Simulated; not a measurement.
# Electron bands of BaCu₂S₂

BaCu₂S₂ in the tetragonal space group I4/mmm; a = 3.902 Å and c = 12.650 Å. The plot shows bands computed with LDA (a plane-wave cutoff of 420 eV and 12 × 12 × 12 k-points). Dots are the computed points. Zero is the top of the valence band.

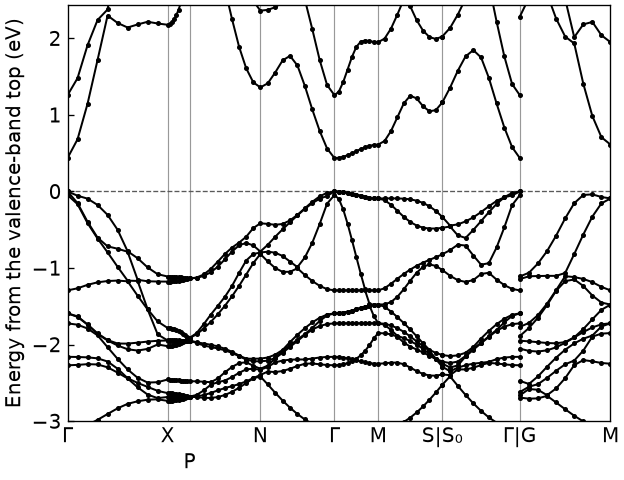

## Questions

1. Where on the path is the highest filled state?
2. Where does the lowest empty state lie?
3. Is the gap on this path direct, and how large is it?

## Answers

1. At Γ.
2. At Γ.
3. Direct, 0.44 eV.

LDA as a rule gives too small a gap, so the measured one is probably larger. Spin–orbit coupling isn't included. The run says nothing on whether this crystal structure is the stable one.

Cost of the run (SCF and bands, LDA, BaCu2S2, 5 atoms, k-mesh 12×12×12, cutoff 420 eV): 46 s of wall time on 4 threads of Arm Neoverse N1, shared host.
